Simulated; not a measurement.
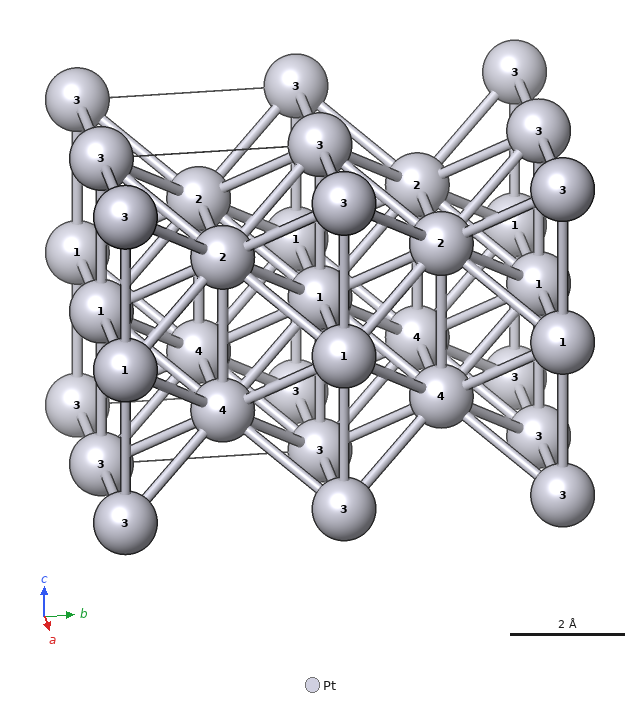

The input geometry (ball-and-stick view of the reduced cell, repeated 2 × 2 × 1, seen at an oblique angle; atoms are numbered from 1 in the order of the input). An atom can appear more than once, as a periodic image.

Single-point calculation of Pt

Pt (C2/m, 4 atoms in the cell), computed with DFT PBE, scalar-relativistic, plane waves, PAW, no spin polarisation.

The structure derives from a Materials Project entry. It belongs to a series of runs on one base structure; here: band edges of the strained film's bulk. Figures and captions count atoms from 1; the log counts them from 0 in places.

Input:
```yaml
crystal:
  lattice:
    - [4.8271146849, 0.0, -0.0269642582]
    - [0.0, 5.8126924862, 0.0]
    - [-1.6216339028, 0.0, 2.2610638926]
  atoms:
    - { symbol: Pt, position: [0.0, 0.5, 0.0] }
    - { symbol: Pt, position: [0.5, 0.75, 0.0] }
    - { symbol: Pt, position: [0.0, 0.0, 0.0] }
    - { symbol: Pt, position: [0.5, 0.25, 0.0] }
basis:
  ecutwfc: 420
kpoints:
  mp_grid: { grid: [7, 6, 15] }
hamiltonian:
  xc: pbe
scf:
  occupations: { method: gaussian, width: 0.1 }
output:
  forces: true
  stress: true
  eigenvalues: true
```

Run on 8 threads of Intel Xeon (Sapphire Rapids), 192 GiB of memory available, shared host.

Command:
```bash
dft run input.yaml --threads 8 --pin off --max-ram 20480MiB --backend cpu --events-out ev --progress --plain --runs-dir out
```

The program's output:
```
Engine: dft, x86_64-unknown-linux-gnu
Pseudopotentials: kind: paw
Pseudopotential: Pt, paw, valence charge 18, recommended cutoff 420 eV (normal), Pt.paw
Functional definition: PBE
  parameter kappa = 0.804
  parameter beta = 0.06672455060314922
  exchange = pbe_x(kappa = kappa, mu = beta*pi^2/3)
  correlation = pbe_c(beta = beta)
Crystal: 4 atoms, lattice volume = 63.188 Å³
Basis set: ecut = 420 eV, 1229 PW (Γ), exchange–correlation on 72×80×40 points (8 copies of the dense FFT grid, shifted against one another)
Bands: 44, of which v1, the nominal top of the filled ones, is band 36 counted from 1 (35 counted from 0)
Symmetry: 16 space group operations
Space group: C2/m (ITA 12), of the structure as read, at distance tolerance 4.0e-5 Å
k-points: 212 of 630
Non-local potential: Pt, projectors of the file, l = 0: 3, l = 1: 2, l = 2: 2, l = 3: 1
PAW form: soft (Blöchl's): semilocal exchange-correlation on the pseudo side does not see the compensation charge
PAW one-centre angular grid: Pt, 590 points (default); XC on 64 Gauss nodes
Initial density: superposition of atomic densities (neutral atoms: chi_scale 0, normalization atom), corrected by the library's trained network
Initial wavefunctions: pseudopotential atomic-orbital guess
Functional: x = pbe(κ = 0.804, μ = 0.2195149727645171), c = pbe(β = 0.06672455060314922)
SCF iter   1: F=—  HF=-50092.047258 eV  |F-HF|=—  |Δ(HF+E_count)|=         —  Δρ=3.78e-3  dr2=1.69e-3  ethr=1.77e-3  ⟨swp⟩=5.5  Hψ=31122  notcnv=0  defer=165
preconditioner: auto → Kerker (q_TF=auto, 2.788 Å⁻¹)  [metal: Δε(μ)=0.001 eV  Ē_g=8.904 eV  σ=0.100 eV  W_gap=0.01  n_scr=22 (ndim 8)  ℏωp=29.5 eV  f_vac=0.000  D(μ)=7.42/eV (n_scr^D=100)]
SCF iter   2: F=—  HF=-50092.051157 eV  |F-HF|=—  |Δ(HF+E_count)|=   3.90e-3  Δρ=2.03e-3  dr2=4.83e-4  ethr=2.34e-6  ⟨swp⟩=3.1  Hψ=20477  notcnv=0  defer=170
SCF iter   3: F=—  HF=-50092.051796 eV  |F-HF|=—  |Δ(HF+E_count)|=   6.39e-4  Δρ=1.76e-4  dr2=6.51e-6  ethr=6.71e-7  ⟨swp⟩=2.0  Hψ=12379  notcnv=0  defer=170
SCF iter   4: F=—  HF=-50092.051758 eV  |F-HF|=—  |Δ(HF+E_count)|=   3.82e-5  Δρ=4.55e-5  dr2=8.10e-7  ethr=9.04e-9  ⟨swp⟩=2.2  Hψ=13043  notcnv=0  defer=170
iter 5 did not close the SCF: its close was put off for the readings that it lacked (scf_convergence_deferred on its scf_iter line)
SCF iter   5: F=-50092.051758 eV  HF=-50092.051758 eV  |F-HF|=2.18e-11  |Δ(HF+E_count)|=   2.22e-7  Δρ=1.14e-5  dr2=7.12e-8  ethr=1.13e-9  ⟨swp⟩=2.4  Hψ=11937  notcnv=0  defer=170
SCF iter   6: F=-50092.051758 eV  HF=-50092.051758 eV  |F-HF|=7.13e-10  |Δ(HF+E_count)|=   2.49e-9  Δρ=2.35e-6  dr2=2.08e-9  ethr=9.89e-11  ⟨swp⟩=5.8  Hψ=31141  notcnv=0
SCF 1 converged in 6 iterations: F = -50092.051758 eV  dr2 = 2.08e-9
  greatest PAW one-centre occupation: 1.000 electrons in one spin orbital (limit 2), on the Pt atom at site 3 (counted from 0), in its partial waves of l = 0
SCF converged after 6 iterations
Free energy (F): -50092.051758 eV
Harris-Foulkes:  -50092.051758 eV  (|F-HF|=7.13e-10)
Internal energy: -50092.014512 eV  (E = F + TS)
E sigma→0 (E₀):  -50092.033135 eV
Entropy (-TS):   -0.037246 eV (-9.312 meV/atom)
Fermi energy:    21.990960 eV
--- Per-component energies (eV) ---
  E_band       = -599.066649
  E_kinetic    = 2546.980728
  E_local      = -6093.806870  (includes V_loc(G=0)·N_el)
  E_nonlocal   = 799.293370
  E_hartree    = 2255.624260
  E_xc         = -1045.908609
  E_vxc        = -1209.727572  (∫ρ·V_xc dr)
  E_paw        = -37815.523718  (= ΣΔE_a)
  E_vpaw       = -1153.055323  (= ΣTr[D̂ρ^β])
  E_aug_tail   = 0.000831  (compensation charges beyond the density's cutoff)
  E_ewald      = -10738.674504
  E_smearing   = -0.037246  (= −TS)
  E_closure    = 0.000000  (closes the sum)
  Σ components = -50092.051758   (vs F -50092.051758, Δ=0.00e0)
--- Forces (eV/Å), atoms counted from 1 ---
  atom   1  Pt     0.00000000     0.00000000     0.00000000
  atom   2  Pt    -0.00000000     0.00000000     0.00000000
  atom   3  Pt     0.00000000     0.00000000     0.00000000
  atom   4  Pt    -0.00000000     0.00000000     0.00000000
  max |Σ_I F_I| component: 9.39e-27 eV/Å
--- Stress (GPa, compression-positive) ---
       -1.994030       0.000000       0.013866
        0.000000      -3.898351       0.000000
        0.013866       0.000000      -0.000820
  P = ⅓ Tr σ = -1.9644 GPa (-19.644 kbar)
--- Band table (eV; the first three rows and the last of 212) ---
  k-point 0: bands = ["-76.3432", "-76.3190", "-76.3190", "-76.3057", "-30.7474", "-30.5754", "-30.5754", "-30.5446", "-30.5446", "-30.5414", "-30.5148", "-30.4534", "-30.4534", "-30.3909", "-30.3617", "-30.3385", "12.2720", "15.4047", "15.8324", "16.2859", "16.2859", "17.8462", "17.8462", "17.9059", "17.9059", "18.1323", "18.5342", "18.7062", "19.8313", "19.8313", "20.3065", "20.4241", "20.4241", "20.6857", "21.9850", "22.4256", "22.5015", "23.2046", "23.2046", "24.2201", "30.8720", "32.1305", "32.7118", "32.7118"]
  k-point 1: bands = ["-76.3419", "-76.3185", "-76.3185", "-76.3061", "-30.7368", "-30.6046", "-30.6046", "-30.5497", "-30.5176", "-30.5176", "-30.5100", "-30.4594", "-30.4594", "-30.4086", "-30.3661", "-30.3418", "12.4536", "15.5266", "15.9256", "16.2735", "16.2735", "17.7641", "17.7641", "17.8902", "17.8902", "18.2109", "18.5849", "18.6568", "19.8476", "19.8476", "20.2583", "20.6244", "20.7586", "20.7586", "21.7285", "21.8133", "22.3704", "23.2274", "23.2274", "24.5927", "31.0118", "32.0328", "32.0328", "32.5596"]
  k-point 2: bands = ["-76.3381", "-76.3172", "-76.3172", "-76.3072", "-30.7097", "-30.6393", "-30.6393", "-30.5702", "-30.5014", "-30.5014", "-30.4961", "-30.4642", "-30.4642", "-30.4612", "-30.3756", "-30.3508", "12.9753", "15.8538", "16.2048", "16.2048", "16.2131", "17.6313", "17.6313", "17.9620", "17.9620", "18.3919", "18.4039", "18.8729", "19.8882", "19.8882", "20.1692", "20.4840", "20.4840", "21.1894", "21.4664", "21.4664", "22.2375", "23.3750", "23.3750", "24.9983", "30.8779", "30.8779", "30.9074", "33.6846"]
  k-point 211: bands = ["-76.3269", "-76.3269", "-76.3156", "-76.3156", "-30.6855", "-30.6855", "-30.5926", "-30.5926", "-30.5016", "-30.5016", "-30.4482", "-30.4482", "-30.4402", "-30.4402", "-30.3747", "-30.3747", "14.7650", "14.7650", "15.9781", "15.9781", "17.6643", "17.6643", "18.0912", "18.0912", "18.3208", "18.3208", "18.6400", "18.6400", "18.9885", "18.9885", "19.6533", "19.6533", "20.5611", "20.5611", "21.4999", "21.4999", "21.7810", "21.7810", "23.6235", "23.6235", "30.0007", "30.0007", "33.3471", "33.3471"]
```

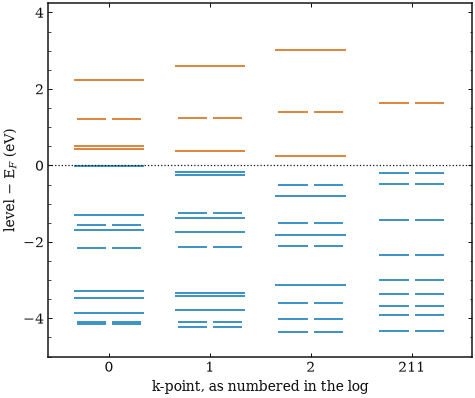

Kohn–Sham levels near the Fermi level (dotted) at the few k-points that the log prints; levels within 0.02 eV of each other stand side by side. The system is metallic on the full mesh.

Summary:

| quantity | value |
| --- | --- |
| outcome | converged |
| space group (tolerance 0.01 Å) | C2/m (12) |
| electrons treated | 72 |
| free energy | −50092.0518 eV |
| Fermi energy | 21.991 eV |
| gap on the k-point mesh | none (metallic) |
| pressure | −1.96 GPa |
| largest force (length of the vector) | under 0.001 eV/Å |
| wall time | 3.6 s (CPU time 24 s) |
| peak memory | 0.75 GiB |

Spin–orbit coupling is left out, which matters for Pt.
